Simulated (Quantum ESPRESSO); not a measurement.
System: BaF2 (Frankdicksonite), space group Fm-3m.

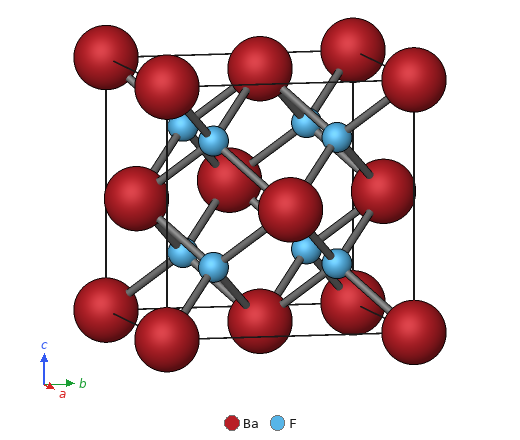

The structure (barium red, fluorine blue). Some periodic images of atoms are drawn too.

It takes space group Fm-3m (No. 225, cubic). Conventional cell: a = 6.065 Å, b = 6.065 Å, c = 6.065 Å, α = 90.00°, β = 90.00°, γ = 90.00°. Nearest to Ba lie 8 F at 2.63 Å. Nearest to F lie 4 Ba at 2.63 Å. Farther neighbours and most contacts between anions are not listed.

```cif
data_structure
_symmetry_space_group_name_H-M 'P 1'
_symmetry_Int_Tables_number 1
_cell_length_a 4.2888
_cell_length_b 4.2888
_cell_length_c 4.2888
_cell_angle_alpha 60.000
_cell_angle_beta 60.000
_cell_angle_gamma 60.000
_cell_volume 55.78
loop_
_atom_site_label
_atom_site_type_symbol
_atom_site_fract_x
_atom_site_fract_y
_atom_site_fract_z
_atom_site_occupancy
Ba1 Ba 0.00000 0.00000 0.00000 1
F2 F 0.75000 0.75000 0.75000 1
F3 F 0.25000 0.25000 0.25000 1
```

Level of theory: DFT LDA, scalar-relativistic, plane waves, JTH PAW pseudopotentials, in Quantum ESPRESSO 7.5. Settings: cutoff 50 Ry, 8×8×8 k-mesh, fixed occupations, response threshold 1.00e-18, field response on, q point (0, 0, 0).

Q: What does the calculation give for the Born charge (rows field, columns displacement), before the sum rule?

Neutrality makes the Born charges add up to zero. The most electronegative element, F, alone carries negative charge. Symmetry leaves 2 kinds of site among the 3 atoms, and equivalent atoms share their principal values. Mean Born charge (rows field, columns displacement), before the sum rule: Ba1 2.61, F2 -1.31 e.

Born charge (rows field, columns displacement), before the sum rule (e), principal values of the symmetric part by kind of site:

```tsv
atom	atoms with these values	low	middle	high	mean
Ba1	1	2.61	2.61	2.61	2.61
F2	2	-1.31	-1.31	-1.31	-1.31
```

In full for F2:

```
-1.31  0.00  0.00
 0.00 -1.31  0.00
 0.00  0.00 -1.31
```

Measured cost of this study's runs, whether or not they are used above (LDA, BaF2, 3 atoms, k-mesh 8×8×8, cutoff 50 Ry), all on 4 MPI ranks of Arm Neoverse V1, shared host:

| program | run | wall time |
| --- | --- | --- |
| Quantum ESPRESSO's pw.x | SCF | 9.3 s |
| Quantum ESPRESSO's ph.x | phonons by linear response | 2.6 min |

Each time is that of one step. Some steps read the files of earlier runs, which need not all be listed here.

[Host names and launcher messages were left out of these logs when they were recorded.]

[Logs are printed without paths, hosts, clocks, repeated set-up lines and the standing remarks that a program may print on its own settings, such as how far it seeks lower states.]

[Hosts, paths, dates, database ids (printed as entryN), source tags and the programs' standing remarks are cut or masked in the printed files.]
